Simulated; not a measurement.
Single-point calculation of PbSe (charge +0.2)

PbSe (4 atoms in the cell, total charge +0.2), computed with DFT PBE, scalar-relativistic, plane waves, PAW, no spin polarisation.

The structure derives from a Materials Project entry. Figures and captions count atoms from 1; the log counts them from 0 in places.

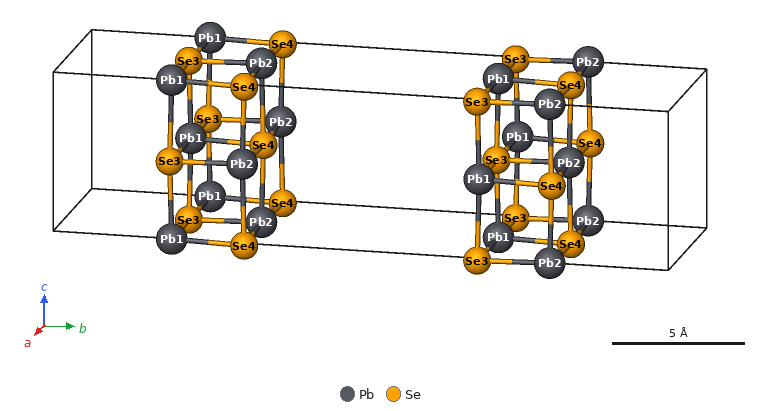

Figure 1. The structure (ball-and-stick view of the cell 4 times as large as that of the calculation, set on its symmetry axes, seen slightly off an axis; atoms are numbered from 1 in the order of the input). Near neighbours in the crystal (not all of them lie inside the picture): Pb has 5 Se at 2.83 to 3.21 Å; Se has 5 Pb at 2.83 to 3.21 Å.

**Input**
```yaml
crystal:
  lattice:
    - [0.0, 12.000799, 3.125442]
    - [3.118151, 0.0, 3.125442]
    - [3.118151, 12.000799, 0.0]
  atoms:
    - { symbol: Pb, position: [0.19073, 0.805267, 0.194733] }
    - { symbol: Pb, position: [0.805267, 0.19073, 0.80927] }
    - { symbol: Se, position: [0.674423, 0.295581, 0.704419] }
    - { symbol: Se, position: [0.295581, 0.674423, 0.325577] }
total_charge: 0.2
basis:
  ecutwfc: 420
  fft_grid_basis: typed
kpoints:
  mp_grid: { grid: [8, 8, 8] }
hamiltonian:
  xc: pbe
scf:
  occupations: { method: gaussian, width: 0.05 }
output:
  forces: true
  stress: true
  eigenvalues: true
  bader: true
  write_density: true
  volumetric_format: npy
```

Run on 2 threads of Intel Xeon (Granite Rapids), 128 GiB of memory available, shared host.

Run as:
```bash
dft run input.yaml --threads 2 --pin off --max-ram 5120MiB --backend cpu --events-out ev --progress --plain --runs-dir out
```

**Output**
```
Engine: dft, x86_64-unknown-linux-gnu
Pseudopotentials: kind: paw
Pseudopotential: Pb, paw, valence charge 14, recommended cutoff 420 eV (normal), Pb.paw
Pseudopotential: Se, paw, valence charge 16, recommended cutoff 420 eV (normal), Se.paw
Functional definition: PBE
  parameter kappa = 0.804
  parameter beta = 0.06672455060314922
  exchange = pbe_x(kappa = kappa, mu = beta*pi^2/3)
  correlation = pbe_c(beta = beta)
Crystal: 4 atoms, lattice volume = 233.910 Å³
Basis set: ecut = 420 eV, 4609 PW (Γ), exchange–correlation on 180×60×180 points (8 copies of the dense FFT grid, shifted against one another)
Bands: 36, of which v1, the nominal top of the filled ones, is band 30 counted from 1 (29 counted from 0)
Symmetry: 4 space group operations
Space group: Fmm2 (ITA 42), of the structure as read, at distance tolerance 6.2e-5 Å
k-points: 95 of 512 (time reversal used)
Non-local potential: Pb, projectors of the file, l = 0: 2, l = 1: 2, l = 2: 2, l = 3: 2
Non-local potential: Se, projectors of the file, l = 0: 2, l = 1: 2, l = 2: 3, l = 3: 1
PAW form: soft (Blöchl's): semilocal exchange-correlation on the pseudo side does not see the compensation charge
PAW one-centre angular grid: Pb, 590 points (default); XC on 64 Gauss nodes
PAW one-centre angular grid: Se, 590 points (default); XC on 64 Gauss nodes
Initial density: superposition of atomic densities (neutral atoms scaled as one to the charged cell's electrons: chi_scale 0, normalization atom), corrected by the library's trained network
Initial wavefunctions: pseudopotential atomic-orbital guess
Functional: x = pbe(κ = 0.804, μ = 0.2195149727645171), c = pbe(β = 0.06672455060314922)
SCF iter   1: F=—  HF=-34753.382362 eV  |F-HF|=—  |Δ(HF+E_count)|=         —  Δρ=7.03e-3  dr2=3.38e-1  ethr=1.77e-3  ⟨swp⟩=8.5  Hψ=15915  notcnv=0  defer=1
preconditioner: auto → LDOS  [insulator: Δε(μ)=0.131 eV  Ē_g=14.368 eV  σ=0.050 eV  W_gap=0.56  n_scr=44 (ndim 8)  ℏωp=15.3 eV  f_vac=0.467  D(μ)=2.26/eV (n_scr^D=4)  ε∞_Penn≈2.1  β→1.0]
SCF iter   2: F=—  HF=-34753.346780 eV  |F-HF|=—  |Δ(HF+E_count)|=   3.56e-2  Δρ=7.01e-3  dr2=2.94e-1  ethr=5.65e-4  ⟨swp⟩=3.0  Hψ=6869  notcnv=0  defer=177
SCF iter   3: F=—  HF=-34753.267199 eV  |F-HF|=—  |Δ(HF+E_count)|=   7.96e-2  Δρ=1.07e-3  dr2=7.63e-3  ethr=4.91e-4  ⟨swp⟩=3.1  Hψ=5941  notcnv=0  defer=177
SCF iter   4: F=—  HF=-34753.265370 eV  |F-HF|=—  |Δ(HF+E_count)|=   1.83e-3  Δρ=2.56e-4  dr2=1.42e-4  ethr=1.28e-5  ⟨swp⟩=2.0  Hψ=5435  notcnv=0  defer=83
automatic band count: iteration 4 solves 35 bands in place of 36: the levels show a gap, and the empty bands left out lie too high to hold charge; the band table lists the bands solved (type scf.n_extra_bands for more)
SCF iter   5: F=—  HF=-34753.265395 eV  |F-HF|=—  |Δ(HF+E_count)|=   2.51e-5  Δρ=6.47e-5  dr2=1.36e-5  ethr=2.37e-7  ⟨swp⟩=3.1  Hψ=6321  notcnv=0  defer=83
SCF iter   6: F=—  HF=-34753.265424 eV  |F-HF|=—  |Δ(HF+E_count)|=   2.86e-5  Δρ=1.48e-5  dr2=7.18e-7  ethr=2.27e-8  ⟨swp⟩=2.0  Hψ=6143  notcnv=0  defer=83
SCF iter   7: F=-34753.265424 eV  HF=-34753.265424 eV  |F-HF|=9.78e-9  |Δ(HF+E_count)|=   5.48e-7  Δρ=5.15e-6  dr2=6.72e-8  ethr=1.67e-10  ⟨swp⟩=11.1  Hψ=16621  notcnv=0
SCF 1 converged in 7 iterations: F = -34753.265424 eV  dr2 = 6.72e-8
  greatest PAW one-centre occupation: 1.000 electrons in one spin orbital (limit 2), on the Se atom at site 3 (counted from 0), in its partial waves of l = 2
```

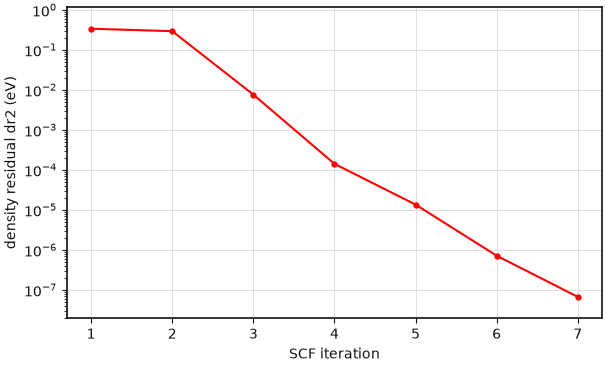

Figure 2. Convergence of the self-consistent field: density residual dr2 against the SCF iteration. The residual falls at every step.

```
SCF converged after 7 iterations
Free energy (F): -34753.265424 eV
Harris-Foulkes:  -34753.265424 eV  (|F-HF|=9.78e-9)
Internal energy: -34753.262682 eV  (E = F + TS)
E sigma→0 (E₀):  -34753.264053 eV
Entropy (-TS):   -0.002742 eV (-0.686 meV/atom)
Fermi energy:    1.326309 eV
--- Per-component energies (eV) ---
  E_band       = -1269.544866
  E_kinetic    = 808.186828
  E_local      = -17856.012188  (includes V_loc(G=0)·N_el)
  E_nonlocal   = -491.671558
  E_hartree    = 8477.280618
  E_xc         = -647.700101
  E_vxc        = -457.847880  (∫ρ·V_xc dr)
  E_paw        = -24630.964011  (= ΣΔE_a)
  E_vpaw       = -226.770328  (= ΣTr[D̂ρ^β])
  E_aug_tail   = -0.001034  (compensation charges beyond the density's cutoff)
  E_ewald      = -412.381236
  E_smearing   = -0.002742  (= −TS)
  E_closure    = 0.000000  (closes the sum)
  E_deformation_potential = 1.401488  (in the stress; not in F)
  Σ components = -34753.265424   (vs F -34753.265424, Δ=0.00e0)
--- Forces (eV/Å), atoms counted from 1 ---
  atom   1  Pb    -0.00000000    -0.05359326    -0.03026934
  atom   2  Pb    -0.00000000     0.05359326    -0.03026934
  atom   3  Se     0.00000000    -0.02587929     0.03027007
  atom   4  Se     0.00000000     0.02587929     0.03027007
  max |Σ_I F_I| component: 1.47e-6 eV/Å
--- Stress (GPa, compression-positive) ---
       -0.449772       0.000000      -0.000000
        0.000000       0.160657      -0.000000
       -0.000000      -0.000000      -0.412264
  P = ⅓ Tr σ = -0.2338 GPa (-2.338 kbar)
--- Band table (eV; the first three rows and the last of 95) ---
  k-point 0: bands = ["-45.1894", "-45.1893", "-45.1876", "-45.1876", "-45.1743", "-45.1742", "-45.1739", "-45.1738", "-45.1715", "-45.1715", "-15.0089", "-14.9295", "-14.9134", "-14.9117", "-14.9092", "-14.9030", "-14.9019", "-14.8920", "-14.8687", "-14.8683", "-11.2414", "-10.1826", "-5.5977", "-4.8095", "-1.3481", "-0.9134", "-0.8975", "0.0877", "0.1011", "1.0012", "3.8052", "5.9405", "5.9979", "6.3470", "6.3569"]
  k-point 1: bands = ["-45.1893", "-45.1893", "-45.1876", "-45.1876", "-45.1743", "-45.1742", "-45.1739", "-45.1738", "-45.1715", "-45.1715", "-15.0019", "-14.9263", "-14.9149", "-14.9124", "-14.9085", "-14.9061", "-14.9021", "-14.8904", "-14.8709", "-14.8684", "-11.1722", "-10.1683", "-5.7660", "-5.0056", "-1.2930", "-0.7890", "-0.7232", "0.1847", "0.3264", "0.9602", "3.7874", "5.4315", "5.8223", "5.9020", "6.0184"]
  k-point 2: bands = ["-45.1893", "-45.1893", "-45.1876", "-45.1876", "-45.1743", "-45.1742", "-45.1739", "-45.1738", "-45.1715", "-45.1715", "-14.9841", "-14.9220", "-14.9186", "-14.9165", "-14.9142", "-14.9030", "-14.9001", "-14.8866", "-14.8766", "-14.8692", "-10.9764", "-10.1534", "-6.1200", "-5.4750", "-1.0840", "-0.4490", "-0.2797", "0.4212", "0.8130", "0.8698", "3.7892", "4.1491", "4.8311", "5.1403", "5.5670"]
  k-point 94: bands = ["-45.1894", "-45.1894", "-45.1875", "-45.1875", "-45.1743", "-45.1742", "-45.1739", "-45.1738", "-45.1715", "-45.1715", "-15.0036", "-15.0033", "-14.9160", "-14.9151", "-14.8972", "-14.8972", "-14.8795", "-14.8794", "-14.8697", "-14.8692", "-10.0797", "-10.0772", "-5.6695", "-5.6559", "-2.4894", "-2.4637", "-1.2388", "-1.2367", "0.1128", "0.1280", "5.2211", "5.2560", "6.6328", "6.6398", "6.9597"]
--- Bader charges: 4 sites ---
  site symbol  charge [e]  shift [e]
     0     Pb      0.8950     0.0000
     1     Pb      0.8950     0.0000
     2     Se     -0.7950     0.0000
     3     Se     -0.7950     0.0000
  estimated error of the sums over rays = 2.8e-4 e
```

**Results in brief**

- outcome: converged
- space group (tolerance 0.01 Å): Fmm2 (42)
- electrons treated: 59.800
- free energy: −34753.2654 eV
- Fermi energy: 1.326 eV
- gap on the k-point mesh: none (metallic)
- pressure: −0.23 GPa
- largest force (length of the vector): 0.062 eV/Å
- wall time: 28 s (CPU time 55 s)
- peak memory: 0.93 GiB

**Remarks**

Spin–orbit coupling is left out, which matters for Pb.
